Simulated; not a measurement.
YLuCr2O8 (amorphous cell)

```cif
data_structure
_symmetry_space_group_name_H-M 'P 1'
_symmetry_Int_Tables_number 1
_cell_length_a 5.6847
_cell_length_b 5.6847
_cell_length_c 5.6847
_cell_angle_alpha 90.000
_cell_angle_beta 90.000
_cell_angle_gamma 90.000
_cell_volume 183.71
loop_
_atom_site_label
_atom_site_type_symbol
_atom_site_fract_x
_atom_site_fract_y
_atom_site_fract_z
_atom_site_occupancy
Cr1 Cr 0.88703 0.90767 0.61422 1
Cr2 Cr 0.25433 0.18696 0.23328 1
Lu1 Lu 0.65841 0.66106 0.13355 1
O1 O 0.41823 0.95907 0.14950 1
O2 O 0.61710 0.98097 0.59152 1
O3 O 0.52120 0.50739 0.84774 1
O4 O 0.94352 0.68709 0.41362 1
O5 O 0.05781 0.28052 0.03025 1
O6 O 0.09771 0.11772 0.50649 1
O7 O 0.38883 0.43996 0.33537 1
O8 O 0.96345 0.78335 0.87547 1
Y1 Y 0.19981 0.46467 0.70173 1
```

Not relaxed (largest force 0.8 eV/Å); spin-polarised.

All numbers below come from an electronic-structure code, DFT PBE, scalar-relativistic, plane waves, PAW.

In a PAW calculation such maps are meaningful between the atoms, not at the nuclei.

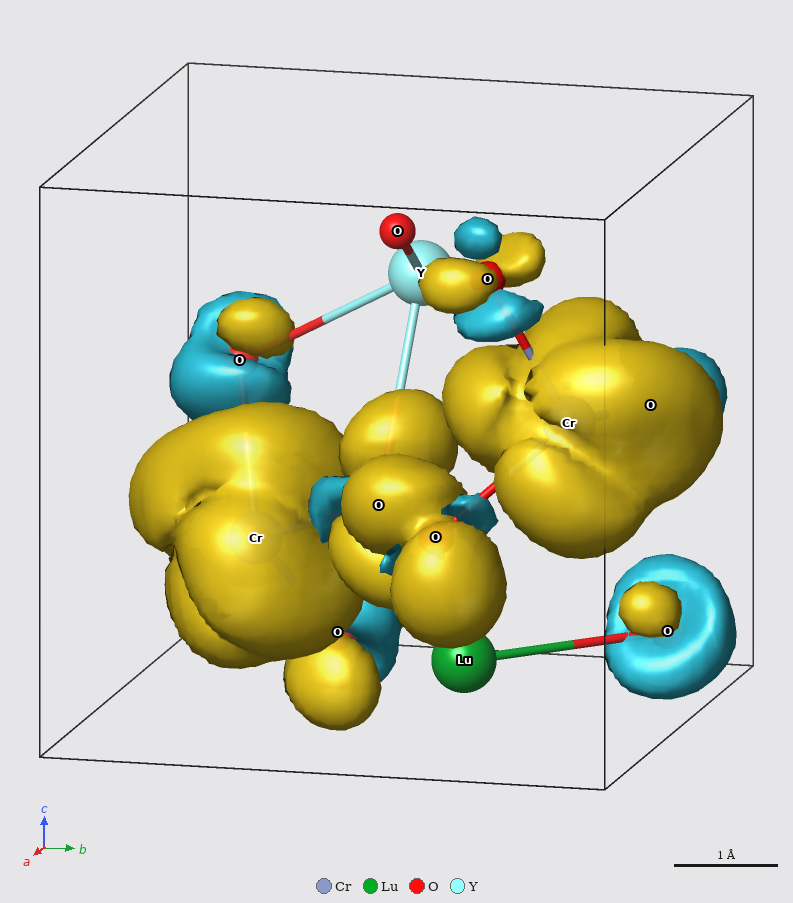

Figure 1. Isosurfaces of the magnetisation density (up minus down) at +0.01 (yellow) and −0.01 e/Å³ (cyan), seen at an oblique angle. Sticks mark near contacts.

Question: Where is the spin, and how is it ordered?

Answer: The spin density sits on Cr: +0.8 μB and +0.6 μB in one cell of 12 atoms, with smaller moments on other sites: O (up to +0.06 μB): parallel moments (a ferromagnetic arrangement) in this solution. The cell of the calculation (12 atoms) carries 2.0 μB of net spin moment.

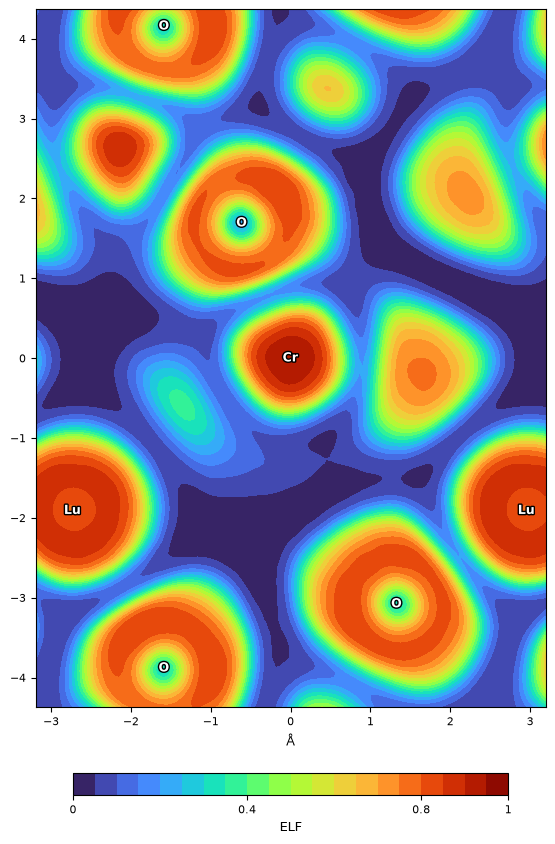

Figure 2. ELF on the (11̄0) plane of the calculation cell.

Question: Interpret the plot.

Answer:
- The plane passes through Cr, Lu and O nuclei.
- Atoms just off the plane (Cr, 0.4 Å away and O, 0.8 Å away) can leave unmarked features too.
- Lu–O (2.00 Å): the ELF peaks at about 0.80 in the valence shell of O, 0.6 Å from its nucleus, and drops to about 0.20 between the two atoms: no shared electron pair shows on this line.
- Cr–O (1.80 Å): the ELF peaks at about 0.80 in the valence shell of O, 0.6 Å from its nucleus, and is about 0.25 at the midpoint (no shared electron pair shows on this line).
- The features right at Cr and Lu lie inside the PAW spheres, where the map follows smoothed inner orbitals and isn't to be read closely.

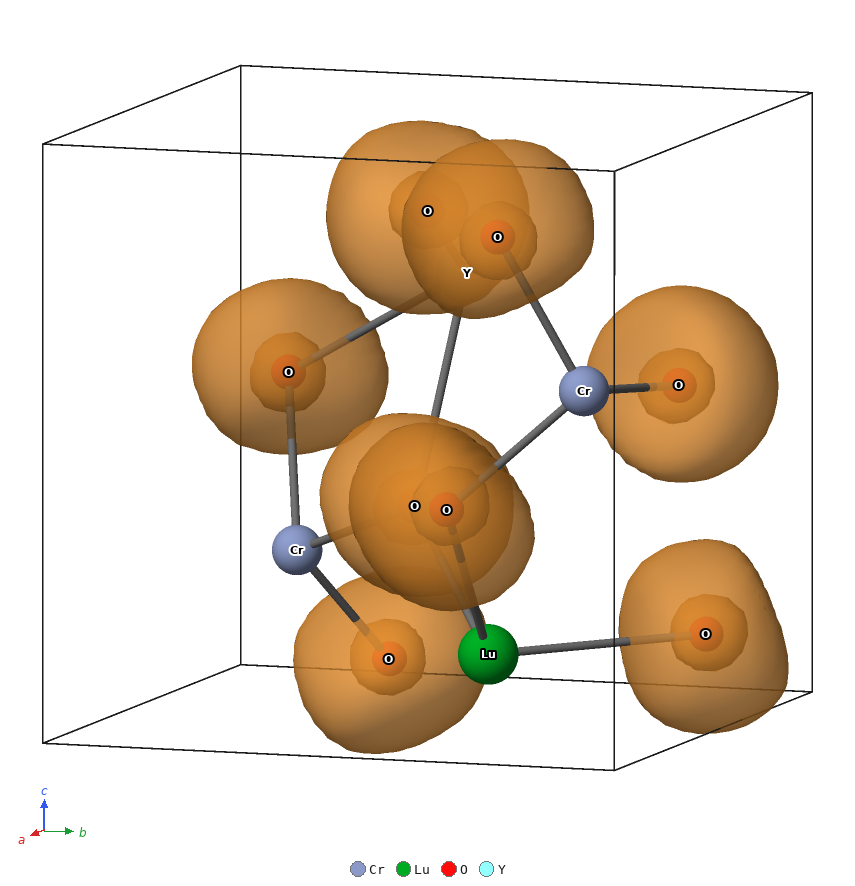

Figure 3. Isosurface of the electron localisation function at 0.7 (orange), seen slightly off an axis. Only the valence region is drawn (cores and ρ < 0.01 e/Å³ removed). Sticks mark near contacts.

Question: Identify the bonds, lone pairs and shells in this picture.

Answer: At this value the surface marks out eight regions wrapped around O (the valence shell of each), counted in one cell of 12 atoms. Any copies at cell faces, edges or corners count once. Profiles from the grid: Cr–O (1.60 Å): the ELF peaks at about 0.75 in the valence shell of O, 0.5 Å from its nucleus, and is about 0.35 at the midpoint.

Question: How much charge does the calculation move between the atoms?

Answer: Electrons move from Cr, Lu and Y towards O. Bader charges: Cr +1.98, Lu +2.19, O −1.27 to −0.77 and Y +2.17 e.

The PBE single point behind this (12 atoms in its input) took 23 s (wall time) on 8 threads of Arm Neoverse V1, with a peak memory of 1.1 GiB. The command was `dft run input.yaml --threads 8 --pin off --max-ram 14336MiB --backend cpu --events-out ev --progress --plain --runs-dir out`. The host was shared, and the program was a development build.
